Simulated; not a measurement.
## C₂H₃Se (charge −1): single-point calculation

The run: single-point calculation of C₂H₃Se, charge −1. Method and program: RKS wB97M-V/def2-TZVPPD.

The geometry is a minimum found at another level. The geometry comes from this level: PBE0-D4/def2-TZVPD.

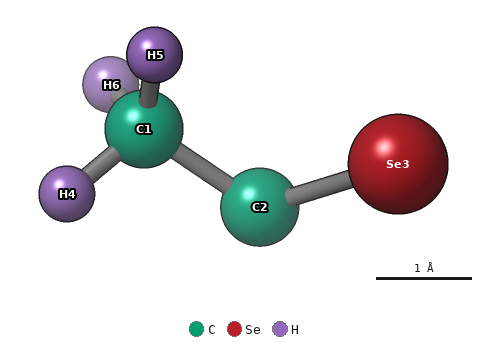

The structure (ball-and-stick view, seen at a tilt; atoms are numbered from 1 in the order of the input). Bond lengths as drawn: C–C 1.50 Å, C–H 1.10 to 1.11 Å and C–Se 1.81 Å.

Input:
```yaml
crystal:
  periodic: [false, false, false]
  atoms:
    - {symbol: C, position_ang: [-0.273203, 0.294078, -0.284303]}
    - {symbol: C, position_ang: [-0.133074, -0.968403, 0.520332]}
    - {symbol: Se, position_ang: [1.496173, -1.163018, 1.291344]}
    - {symbol: H, position_ang: [-1.133467, 0.857880, 0.106612]}
    - {symbol: H, position_ang: [0.608700, 0.960656, -0.325153]}
    - {symbol: H, position_ang: [-0.565130, 0.018817, -1.308841]}
basis:
  gaussian: {orbitals: "def2-TZVPPD.json"}
total_charge: -1
hamiltonian: {xc: {name: wB97M-V}}
```

Machine: 2 threads of Intel Xeon @ 2.50GHz, 11 GiB of memory available, shared host.

Command:
```bash
dft run in.yaml --threads 2 --pin off --events-out ev --progress --plain --max-ram 4352MiB
```

Output:
```
Functional definition: wB97M-V
  name "wB97M-V"
  cite "Mardirossian & Head-Gordon, J. Chem. Phys. 144, 214110 (2016) doi:10.1063/1.4952647"
  cite "Becke, J. Chem. Phys. 107, 8554 (1997) doi:10.1063/1.475007"
  cite "Vydrov & Van Voorhis, J. Chem. Phys. 133, 244103 (2010) doi:10.1063/1.3521275"
  # Of w^i u^j: cxij and so on, Table III.
  parameter omega = 0.3/bohr
  parameter cx = 0.15
  parameter cx01 = 1.007
  parameter cx10 = 0.259
  parameter css00 = 0.443
  parameter css04 = -1.437
  parameter css10 = -4.535
  parameter css20 = -3.390
  parameter css43 = 4.278
  parameter cos00 = 1.000
  parameter cos10 = 1.358
  parameter cos20 = 2.924
  parameter cos21 = -8.812
  parameter cos60 = -1.390
  parameter cos61 = 9.142
  parameter b = 6.0
  parameter c = 0.01
  gx(w, u) = 1 - cx + cx01*u + cx10*w
  gss(w, u) = css00 + css04*u^4 + css10*w + css20*w^2 + css43*w^4*u^3
  gos(w, u) = cos00 + cos10*w + (cos20 + cos21*u)*w^2 + (cos60 + cos61*u)*w^6
  exchange = spin_sum(e_x_unif_sr(omega)*gx(b97_w, b97_u_x)) + cx*exact_x_sr(omega) + exact_x_lr(omega)
  correlation = spin_sum(e_c_pw_mod_same_spin*gss(b97_w, b97_u_same))
      + integral(e_c_pw_mod_opposite_spin*gos(b97_w_opposite, b97_u_opposite)) + vv10(b, c)
962 factors; their error is unknown
252 factors; integrals over basis functions are off by at most 3.2e-5 eV
mean field evaluation 1: about -67466.1760 eV, gradient 1.9e1 eV
mean field evaluation 2: about -67466.8493 eV, gradient 1.1e1 eV
mean field evaluation 4: about -67467.0835 eV, gradient 1.2e0 eV
mean field evaluation 8: about -67467.0966 eV, gradient 4.3e-2 eV
mean field evaluation 16: about -67467.2491 eV, gradient 1.3e-4 eV
mean field -67467.24905322 eV, -2479.3756717618 hartree, gradient 5.4e-5 eV, S^2 0.000000; 0 other end points of the search recorded, 0 dependent functions left out
reference -67467.24911460 eV, -2479.3756740176 hartree; 25, 25 occupied and 157, 157 virtual orbitals, 962 factors
Total energy: -67467.24911460 eV, -2479.3756740176 hartree
```

Results in brief:

```csv
quantity,value
outcome,converged
total energy,−67467.2491 eV
SCF solution under orbital rotations,stable
wall time,9.5 s (CPU time 18 s)
peak memory,0.51 GiB
```
